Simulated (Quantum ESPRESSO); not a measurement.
# Bands by layer and vacuum level of the (001) face of hcp Ru (4-atom slab)

Aim: the bands that angle-resolved photoemission would see on the (001) face of hcp Ru (4-atom slab), and the vacuum level.

What experiments report for this system:
- Band energy, upward dispersing band B around Gamma relative to Fermi level: -6 eV (ARPES, 40 eV photons; clean single-crystal surface; 300 K; Rounded band position; surface has residual carbon contamination). “Electronic band structure of ultimately thin silicon oxide on Ru(0001)”, 2019, arxiv:1902.04514.
- Core-level shift, Ru 3d5/2 second-layer atoms (RuS2) relative to bulk: 120 meV (high-resolution XPS; clean Ru(0001) single crystal; 300 K). “Photoemission Investigation of Oxygen Intercalated Epitaxial Graphene on Ru(0001)”, 2018, arxiv:1802.00075.
- Core-level shift, Ru 3d5/2 SCLS, clean surface, second layer S2 against bulk, fit strategy (ii): 127 meV (high-resolution synchrotron XPS; clean single crystal in UHV, below 130 K). “Surface Core Level Shifts of Clean and Oxygen Covered Ru(0001)”, 2001, arxiv:cond-mat/0102350.

Main program and level: Quantum ESPRESSO 7.5; DFT, PBEsol, plane waves, ultrasoft GBRV pseudopotentials, scalar-relativistic.

### Step 1. The structure

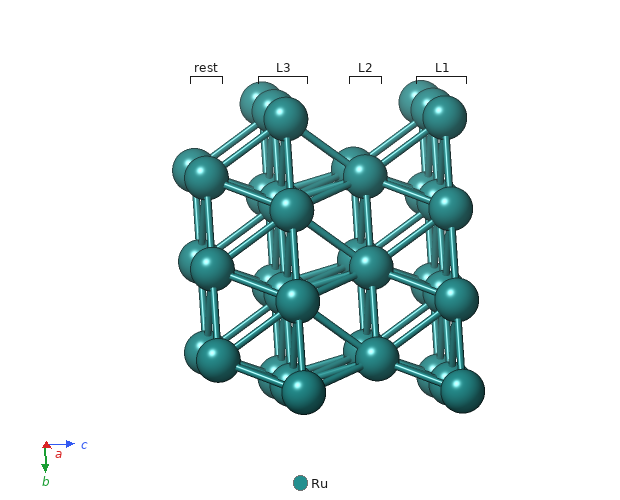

The cell as given, from the side, with the c axis across the page (ruthenium teal). 2×3×1 cells are drawn. Some periodic images of atoms are drawn too.

The cell holds 4 atoms: 4 Ru. Cell: a = 2.706 Å, b = 2.706 Å, c = 20.421 Å, α = 90.0°, β = 90.0°, γ = 60.0°. It derives from Ru. How the cell was made: stoichiometric; both faces alike; layers: 4. Regions: L1, 1 atom (1 Ru); L2, 1 atom (1 Ru); L3, 1 atom (1 Ru); rest, 1 atom (1 Ru). Vacuum lies along c.

### Step 2. Relaxing the atoms

The cut or typed positions aren't at rest, and spectra shift with geometry, so the relaxation comes first. 2 atoms are held to stand for the bulk.

Input file relax.in:

```
&control
  calculation = 'relax'
  prefix = 'pes'
  outdir = './tmp'
  pseudo_dir = './pp'
  tprnfor = .true.
  nstep = 45
  forc_conv_thr = 0.00117
/
&system
  ibrav = 0
  nat = 4
  ntyp = 1
  ecutwfc = 40.0
  ecutrho = 200.0
  occupations = 'smearing'
  nbnd = 40
  smearing = 'fd'
  degauss = 0.00367
/
&electrons
  conv_thr = 2.4e-08
  mixing_beta = 0.3
  electron_maxstep = 120
  mixing_mode = 'local-TF'
/
&ions
/
ATOMIC_SPECIES
Ru 101.0700 ru_pbesol_v1.2.uspp.F.UPF
CELL_PARAMETERS angstrom
 2.706000000 0.000000000 0.000000000
 1.353000000 2.343464743 0.000000000
 0.000000000 0.000000000 20.421338000
ATOMIC_POSITIONS crystal
Ru 0.000000000 0.000000000 0.657221285
Ru 0.666666667 0.666666667 0.552407095 0 0 0
Ru 0.000000000 0.000000000 0.447592905 0 0 0
Ru 0.666666667 0.666666667 0.342778715
K_POINTS automatic
12 12 1 0 0 0
```

Command:

```sh
$ OMP_NUM_THREADS=1 mpirun -n 4 pw.x -nk 4 -in relax.in > relax.out
```

Log:

```text
Program PWSCF v.7.5 starts

     This program is part of the open-source Quantum ESPRESSO suite
     for quantum simulation of materials; please cite
         "P. Giannozzi et al., J. Phys.:Condens. Matter 21 395502 (2009);
         "P. Giannozzi et al., J. Phys.:Condens. Matter 29 465901 (2017);
         "P. Giannozzi et al., J. Chem. Phys. 152 154105 (2020);
          URL
     in publications or presentations arising from this work. More details at

     Parallel version (MPI & OpenMP), running on       4 processor cores
     Number of MPI processes:                 4
     Threads/MPI process:                     1

     MPI processes distributed on     1 nodes
     803668 MiB available memory on the printing compute node when the environment starts

     Current dimensions of program PWSCF are:
     Max number of different atomic species (ntypx) = 10
     Max number of k-points (npk) =  40000
     Max angular momentum in pseudopotentials (lmaxx) =  4
     Message from routine setup:
     using ibrav=0 with symmetry is DISCOURAGED, use correct ibrav instead

     K-points division:     npool     =       4
     Subspace diagonalization in iterative solution of the eigenvalue problem:
     a serial algorithm will be used

     G-vector sticks info
     --------------------
     sticks:   dense  smooth     PW     G-vecs:    dense   smooth      PW
     Sum         361     295     91                41837    29957    5591

     Using Slab Decomposition

     bravais-lattice index     =            0
     lattice parameter (alat)  =       5.1136  a.u.
     unit-cell volume          =     873.9106 (a.u.)^3
     number of atoms/cell      =            4
     number of atomic types    =            1
     number of electrons       =        64.00
     number of Kohn-Sham states=           40
     kinetic-energy cutoff     =      40.0000  Ry
     charge density cutoff     =     200.0000  Ry
     scf convergence threshold =      2.4E-08
     mixing beta               =       0.3000
     number of iterations used =            8  local-TF  mixing
     energy convergence thresh.=      1.0E-04
     force convergence thresh. =      1.2E-03
     Exchange-correlation= SLA  PW   PSX  PSC
                           (   1   4  10   8   0   0   0)
     nstep                     =           45

     celldm(1)=   5.113599  celldm(2)=   0.000000  celldm(3)=   0.000000
     celldm(4)=   0.000000  celldm(5)=   0.000000  celldm(6)=   0.000000

     crystal axes: (cart. coord. in units of alat)
               a(1) = (   1.000000   0.000000   0.000000 )
               a(2) = (   0.500000   0.866025   0.000000 )
               a(3) = (   0.000000   0.000000   7.546688 )

     reciprocal axes: (cart. coord. in units 2 pi/alat)
               b(1) = (  1.000000 -0.577350  0.000000 )
               b(2) = (  0.000000  1.154701  0.000000 )
               b(3) = (  0.000000  0.000000  0.132508 )

     PseudoPot. # 1 for Ru read from file:
     ./pp/ru_pbesol_v1.2.uspp.F.UPF
     Pseudo is Ultrasoft + core correction, Zval = 16.0
     Generated by new atomic code, or converted to UPF format
     Using radial grid of  967 points,  6 beta functions with:
                l(1) =   0
                l(2) =   0
                l(3) =   1
                l(4) =   1
                l(5) =   2
                l(6) =   2
     Q(r) pseudized with  8 coefficients,  rinner =    1.300   1.300   1.300
                                                       1.300   1.300

     atomic species   valence    mass     pseudopotential
     Ru               16.00   101.07000     Ru( 1.00)

     12 Sym. Ops., with inversion, found ( 6 have fractional translation)

   Cartesian axes

     site n.     atom                  positions (alat units)
         1        Ru     tau(   1) = (   0.0000000   0.0000000   4.9598441  )
         2        Ru     tau(   2) = (   1.0000000   0.5773503   4.1688441  )
         3        Ru     tau(   3) = (   0.0000000   0.0000000   3.3778441  )
         4        Ru     tau(   4) = (   1.0000000   0.5773503   2.5868440  )

     number of k points=    19  Fermi-Dirac smearing, width (Ry)=  0.0037
                       cart. coord. in units 2pi/alat
        k(    1) = (   0.0000000   0.0000000   0.0000000), wk =   0.0138889
        k(    2) = (   0.0000000   0.0962250   0.0000000), wk =   0.0833333
        k(    3) = (   0.0000000   0.1924501   0.0000000), wk =   0.0833333
        k(    4) = (   0.0000000   0.2886751   0.0000000), wk =   0.0833333
        k(    5) = (   0.0000000   0.3849002   0.0000000), wk =   0.0833333
        k(    6) = (   0.0000000   0.4811252   0.0000000), wk =   0.0833333
        k(    7) = (   0.0000000  -0.5773503   0.0000000), wk =   0.0416667
        k(    8) = (   0.0833333   0.1443376   0.0000000), wk =   0.0833333
        k(    9) = (   0.0833333   0.2405626   0.0000000), wk =   0.1666667
        k(   10) = (   0.0833333   0.3367877   0.0000000), wk =   0.1666667
        k(   11) = (   0.0833333   0.4330127   0.0000000), wk =   0.1666667
        k(   12) = (   0.0833333  -0.6254628   0.0000000), wk =   0.1666667
        k(   13) = (   0.1666667   0.2886751   0.0000000), wk =   0.0833333
        k(   14) = (   0.1666667   0.3849002   0.0000000), wk =   0.1666667
        k(   15) = (   0.1666667  -0.6735753   0.0000000), wk =   0.1666667
        k(   16) = (   0.1666667  -0.5773503   0.0000000), wk =   0.0833333
        k(   17) = (   0.2500000  -0.7216878   0.0000000), wk =   0.0833333
        k(   18) = (   0.2500000  -0.6254628   0.0000000), wk =   0.1666667
        k(   19) = (   0.3333333  -0.5773503   0.0000000), wk =   0.0277778

     Dense  grid:    41837 G-vectors     FFT dimensions: (  24,  24, 180)

     Smooth grid:    29957 G-vectors     FFT dimensions: (  24,  24, 160)

     Estimated max dynamical RAM per process >      74.95 MB

     Estimated total dynamical RAM >     269.15 MB

     Initial potential from superposition of free atoms

     starting charge      59.9999, renormalised to      64.0000

     negative rho (up, down):  3.114E-01 0.000E+00
     Starting wfcs are   52 randomized atomic wfcs

     total cpu time spent up to now is        2.5 secs

     per-process dynamical memory:    47.3 Mb

     Self-consistent Calculation

     iteration #  1     ecut=    40.00 Ry     beta= 0.30
     Davidson diagonalization with overlap
     ethr =  1.00E-02,  avg # of iterations =  3.9

     negative rho (up, down):  3.156E-01 0.000E+00

     total cpu time spent up to now is        3.8 secs

     total energy              =    -777.70872451 Ry
     estimated scf accuracy    <       7.06612941 Ry

[...]
energy             new  =    -776.8099491309 Ry

     CASE: energy            _new < energy            _old

     new trust radius        =       0.0037490683 bohr
     new conv_thr            =       0.0000000002 Ry

ATOMIC_POSITIONS (crystal)
Ru               0.0000000000        0.0000000000        0.6525520081
Ru               0.6666666670        0.6666666670        0.5524070950    0   0   0
Ru               0.0000000000        0.0000000000        0.4475929050    0   0   0
Ru               0.6666666670        0.6666666670        0.3474479919

     XML data file
     NEW-OLD atomic charge density approx. for the potential

[...]
per-process dynamical memory:    88.0 Mb

     Self-consistent Calculation

[...]
total energy              =    -776.80994810 Ry
[...]
iteration #  4     ecut=    40.00 Ry     beta= 0.30
     Davidson diagonalization with overlap
     ethr =  7.59E-08,  avg # of iterations =  2.1

[...]
total cpu time spent up to now is       83.0 secs

     total energy              =    -776.80995231 Ry
     estimated scf accuracy    <       0.00000134 Ry

     iteration #  5     ecut=    40.00 Ry     beta= 0.30
     Davidson diagonalization with overlap
     ethr =  2.09E-09,  avg # of iterations =  2.6

     negative rho (up, down):  3.040E-01 0.000E+00

     total cpu time spent up to now is       84.1 secs

     total energy              =    -776.80995238 Ry
     estimated scf accuracy    <       0.00000079 Ry

     iteration #  6     ecut=    40.00 Ry     beta= 0.30
     Davidson diagonalization with overlap
     ethr =  1.23E-09,  avg # of iterations =  1.9

     negative rho (up, down):  3.040E-01 0.000E+00

     total cpu time spent up to now is       85.1 secs

     total energy              =    -776.80995226 Ry
     estimated scf accuracy    <       0.00000033 Ry

     iteration #  7     ecut=    40.00 Ry     beta= 0.30
     Davidson diagonalization with overlap
     ethr =  5.22E-10,  avg # of iterations =  2.0

     negative rho (up, down):  3.040E-01 0.000E+00

     total cpu time spent up to now is       86.1 secs

     total energy              =    -776.80995225 Ry
     estimated scf accuracy    <       0.00000014 Ry

     iteration #  8     ecut=    40.00 Ry     beta= 0.30
     Davidson diagonalization with overlap
     ethr =  2.19E-10,  avg # of iterations =  1.7

     negative rho (up, down):  3.040E-01 0.000E+00

     total cpu time spent up to now is       87.1 secs

     total energy              =    -776.80995226 Ry
     estimated scf accuracy    <       0.00000001 Ry

     iteration #  9     ecut=    40.00 Ry     beta= 0.30
     Davidson diagonalization with overlap
     ethr =  1.87E-11,  avg # of iterations =  2.3

     negative rho (up, down):  3.040E-01 0.000E+00

     total cpu time spent up to now is       88.1 secs

     total energy              =    -776.80995227 Ry
     estimated scf accuracy    <          1.9E-09 Ry

     iteration # 10     ecut=    40.00 Ry     beta= 0.30
     Davidson diagonalization with overlap
     ethr =  2.98E-12,  avg # of iterations =  2.1

     negative rho (up, down):  3.040E-01 0.000E+00

     total cpu time spent up to now is       89.2 secs

     total energy              =    -776.80995227 Ry
     estimated scf accuracy    <          3.6E-10 Ry

     iteration # 11     ecut=    40.00 Ry     beta= 0.30
     Davidson diagonalization with overlap
     ethr =  5.56E-13,  avg # of iterations =  2.4

     negative rho (up, down):  3.040E-01 0.000E+00

     total cpu time spent up to now is       90.2 secs

     End of self-consistent calculation

[...]
k = 0.0000 0.3849 0.0000 (  3755 PWs)   bands (ev):

[...]
k = 0.0000 0.4811 0.0000 (  3747 PWs)   bands (ev):

[...]
k = 0.0000-0.5774 0.0000 (  3762 PWs)   bands (ev):

[...]
k = 0.0833 0.1443 0.0000 (  3701 PWs)   bands (ev):

[...]
k = 0.0833 0.2406 0.0000 (  3708 PWs)   bands (ev):

[...]
k = 0.0833 0.3368 0.0000 (  3731 PWs)   bands (ev):

[...]
k = 0.0833 0.4330 0.0000 (  3753 PWs)   bands (ev):

[...]
k = 0.0833-0.6255 0.0000 (  3744 PWs)   bands (ev):

[...]
k = 0.1667 0.2887 0.0000 (  3717 PWs)   bands (ev):

[...]
k = 0.1667 0.3849 0.0000 (  3747 PWs)   bands (ev):

[...]
k = 0.1667-0.6736 0.0000 (  3748 PWs)   bands (ev):

[...]
k = 0.1667-0.5774 0.0000 (  3747 PWs)   bands (ev):

[...]
k = 0.2500-0.7217 0.0000 (  3743 PWs)   bands (ev):

[...]
k = 0.2500-0.6255 0.0000 (  3728 PWs)   bands (ev):

[...]
1.4548   1.8824   2.2433   2.4283   2.7645   2.8924   3.4276   3.9345
     4.0230   4.6930   4.8557   5.2334   5.3571   5.7088   6.5240   7.6137
     7.6167   7.9956   8.2948   8.5597  12.6320  13.4500  14.2012  14.5471

          k = 0.3333-0.5774 0.0000 (  3723 PWs)   bands (ev):

   -66.0385 -66.0385 -65.5824 -65.5824 -36.4411 -36.4411 -36.3797 -36.2086
   -36.1333 -36.1333 -35.7691 -35.7564 -35.6702 -35.6702 -35.5489 -35.5489
     1.5108   2.3089   2.3089   2.4563   2.9634   2.9634   3.0095   4.2386
     4.2386   4.7039   4.8486   4.8486   4.9058   5.8214   6.5049   7.7114
     7.7114   7.8717   8.1903   8.1903  14.4626  14.4626  14.5182  15.3974

     the Fermi energy is     7.0036 ev

!    total energy              =    -776.80995227 Ry
     estimated scf accuracy    <          6.6E-11 Ry
     smearing contrib. (-TS)   =      -0.00294792 Ry
     internal energy E=F+TS    =    -776.80700434 Ry

     The total energy is F=E-TS. E is the sum of the following terms:
     one-electron contribution =   -5386.35069565 Ry
     hartree contribution      =    2701.41635062 Ry
     xc contribution           =    -102.88672459 Ry
     ewald contribution        =    2011.01406528 Ry

     convergence has been achieved in  11 iterations

     negative rho (up, down):  3.040E-01 0.000E+00

     Forces acting on atoms (cartesian axes, Ry/au):

     atom    1 type  1   force =     0.00000000    0.00000000   -0.00004355
     atom    2 type  1   force =     0.00000000    0.00000000   -0.00577360
     atom    3 type  1   force =     0.00000000    0.00000000    0.00577360
     atom    4 type  1   force =     0.00000000    0.00000000    0.00004355

     Total force =     0.000062     Total SCF correction =     0.000090
     SCF correction compared to forces is large: reduce conv_thr to get better values
     Energy error            =      3.1E-06 Ry
     Gradient error          =      4.4E-05 Ry/Bohr

     bfgs converged in   6 scf cycles and   5 bfgs steps
     (criteria: energy <  1.0E-04 Ry, force <  1.2E-03 Ry/Bohr)

     End of BFGS Geometry Optimization

     Final energy             =    -776.8099522654 Ry

     File ./tmp/pes.bfgs deleted, as requested
Begin final coordinates

ATOMIC_POSITIONS (crystal)
Ru               0.0000000000        0.0000000000        0.6525520081
Ru               0.6666666670        0.6666666670        0.5524070950    0   0   0
Ru               0.0000000000        0.0000000000        0.4475929050    0   0   0
Ru               0.6666666670        0.6666666670        0.3474479919
End final coordinates

     XML data file, charge density, pseudopotentials, collected wavefunctions

     Called by init_run:

     Called by electrons:

     Called by c_bands:

     Called by *egterg:

     Called by h_psi:
                                        0.00s GPU  (    1444 calls)

     General routines

     Parallel routines

=------------------------------------------------------------------------------=
   JOB DONE.
=------------------------------------------------------------------------------=
```

The job ended after 91 s (4 MPI ranks of Intel Xeon Platinum 8488C (Sapphire Rapids), shared host; 6.1 min of CPU time).

Step by step:

```tsv
step	energy less that of the first step (eV)	largest force (eV/Å)
1	0.0000	0.9652
2	-0.0349	0.7910
3	-0.0651	0.5842
4	-0.0923	0.2399
5	-0.0973	0.1648
6	-0.0974	0.1484
```

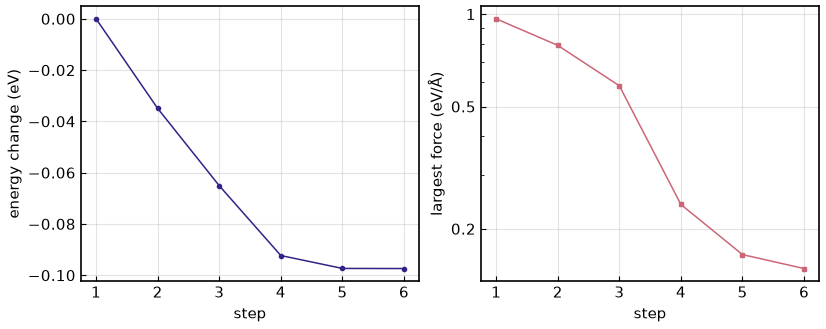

Energy and largest force along the relaxation.

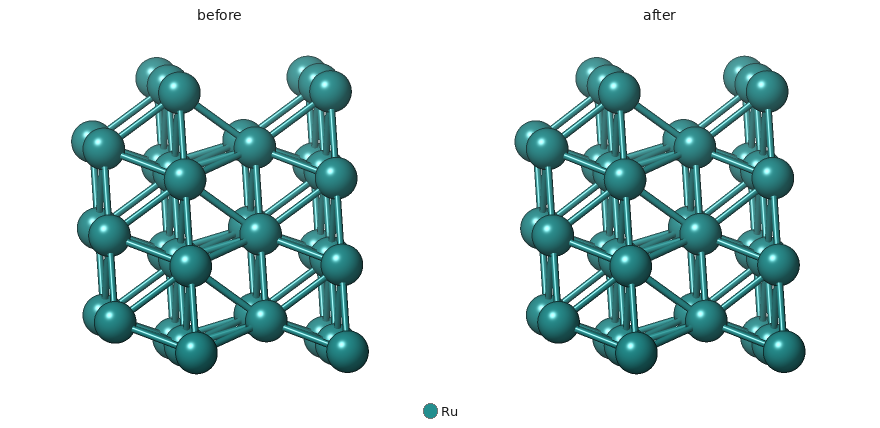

The structure before and after the relaxation, drawn at the same scale.

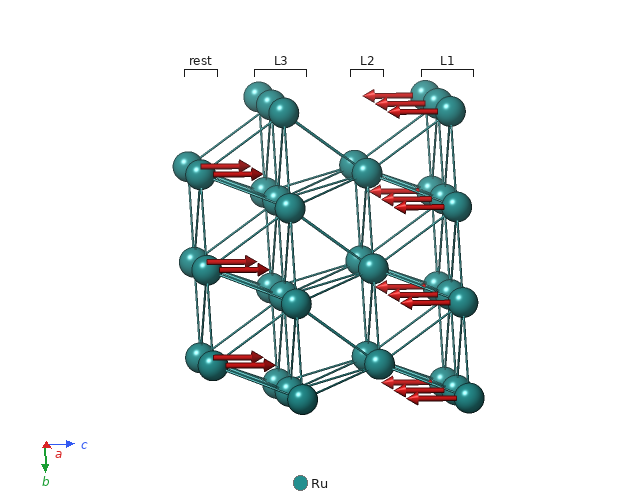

Displacements in the relaxation, exaggerated; the longest in the cell stands for 0.10 Å. 2×3×1 cells are drawn. Some periodic images of atoms are drawn too.

The atoms that moved most (Å):

```tsv
atom	dx	dy	dz	length
Ru1	0.000	0.000	-0.095	0.095
Ru4	0.000	0.000	0.095	0.095
```

Final coordinates:

```cif
data_structure
_symmetry_space_group_name_H-M 'P 1'
_symmetry_Int_Tables_number 1
_cell_length_a 2.7060
_cell_length_b 2.7060
_cell_length_c 20.4213
_cell_angle_alpha 90.000
_cell_angle_beta 90.000
_cell_angle_gamma 60.000
_cell_volume 129.50
loop_
_atom_site_label
_atom_site_type_symbol
_atom_site_fract_x
_atom_site_fract_y
_atom_site_fract_z
_atom_site_occupancy
Ru1 Ru 0.00000 0.00000 0.65255 1
Ru2 Ru 0.66667 0.66667 0.55241 1
Ru3 Ru 0.00000 0.00000 0.44759 1
Ru4 Ru 0.66667 0.66667 0.34745 1
```

Numbers from this step:

```yaml
free_energy: -10569.0378 eV
fermi_energy: 7.004 eV
```

The relaxation ends 24 meV an atom lower, with a reported largest force of 0.15 eV/Å.

[end of part 1 of 3]

[Logs are printed without paths, hosts, clocks, repeated set-up lines and the standing remarks that a program may print on its own settings, such as how far it seeks lower states.]

[Hosts, paths, dates, database ids (printed as entryN), source tags and the programs' standing remarks are cut or masked in the printed files.]

[Maps of the electrostatic potential energy from the unnamed code leave out the sawtooth potential of an applied field or a dipole correction, so their vacuum need not be flat; work functions include it.]
